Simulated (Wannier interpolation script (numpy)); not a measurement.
# Berry curvature of AlFe₃

AlFe₃ (space group Fm3̄m, No. 225); a = 5.774 Å. The curvature comes from a PBE run with spin–orbit coupling in Quantum ESPRESSO, interpolated by Wannier functions on 4 × 4 × 4 k-points. The map shows the z component of the Berry curvature of the filled states on the plane through Γ at right angles to [0 1 1], over one repeat of the reciprocal lattice. x, y and z run along the cube edges. The majority spins point along +z; turning them round would reverse the colours.

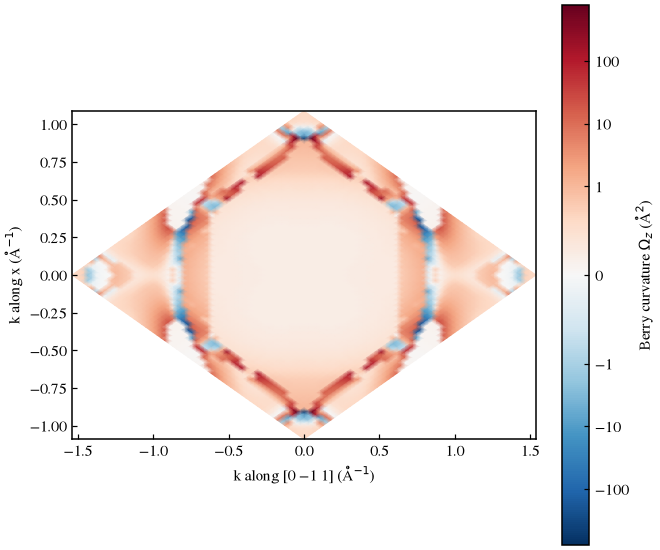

The curvature is very uneven: 0.8 % of the points hold half of its total size. Sampled on 61 × 61 points, the values run from −463 to 792 Å², and the colour scale is logarithmic away from zero. The points lie 0.031 Å⁻¹ apart; finer structure doesn't show, so thin lines can break up into dashes, and the extremes depend on the spacing. Large values arise where a filled and an empty band nearly touch. Sums over the zone, such as the Hall conductivity, therefore need dense meshes.

Unless a measurement is named, the values are calculated.

Measured cost of this study's runs, whether or not they are used above (PBE, spin-orbit, AlFe3, 4 atoms, cutoff 1047.6 eV), on shared hosts:

| program | run | k-mesh | hardware | wall time |
| --- | --- | --- | --- | --- |
| Quantum ESPRESSO's pw.x | SCF | 6×6×6 | 16 MPI ranks of Intel Xeon 6975P-C (Granite Rapids) | 31 s |
| Quantum ESPRESSO's pw.x | states at fixed density | 4×4×4 | 16 MPI ranks of Intel Xeon 6975P-C (Granite Rapids) | 60 s |
| Wannier interpolation script | sums over meshes up to 96×96×96 | 4×4×4 | 16 threads of Intel Xeon 6975P-C (Granite Rapids) | 2.1 min |

Each time is that of one step. Some steps read the files of earlier runs, which need not all be listed here.
